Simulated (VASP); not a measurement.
# Which axis? Three views of LaRu₂Ge₂

LaRu₂Ge₂ (space group I4/mmm, No. 139), with a = 4.308 Å and c = 10.125 Å. Cell and atoms were relaxed with r²SCAN in VASP.

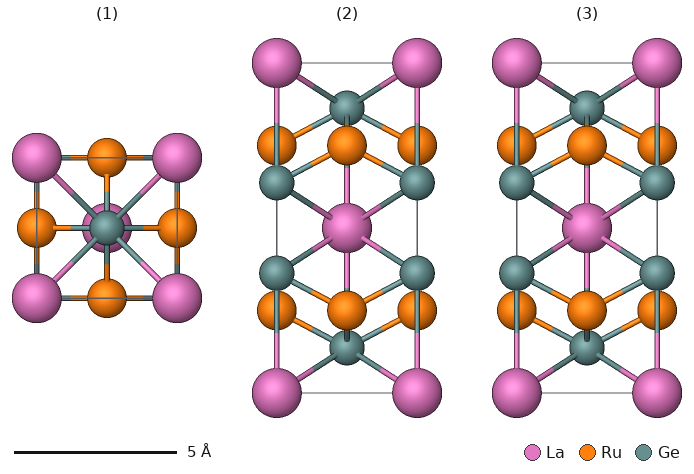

**Which panel looks down c?** Panel (1). Down c the outline of a tetragonal cell is a square, 4.31 Å on a side. The other two show rectangles of 4.31 by 10.13 Å.

Atoms that lie behind one another merge in such a view: the 27 balls drawn show at 17 places down a, 17 places down b and 9 places down c.

The structure is taken as given: this run doesn't tell whether it is the form that the compound takes at room conditions.

Cost of the run (VASP, cell relaxation, r2SCAN, LaGe2Ru2, 5 atoms, k-mesh 10×10×10, cutoff 450 eV): 24 min of wall time on 8 MPI ranks of Intel Xeon Platinum 8259CL at 2.50GHz (Skylake/Cascade Lake), shared host.
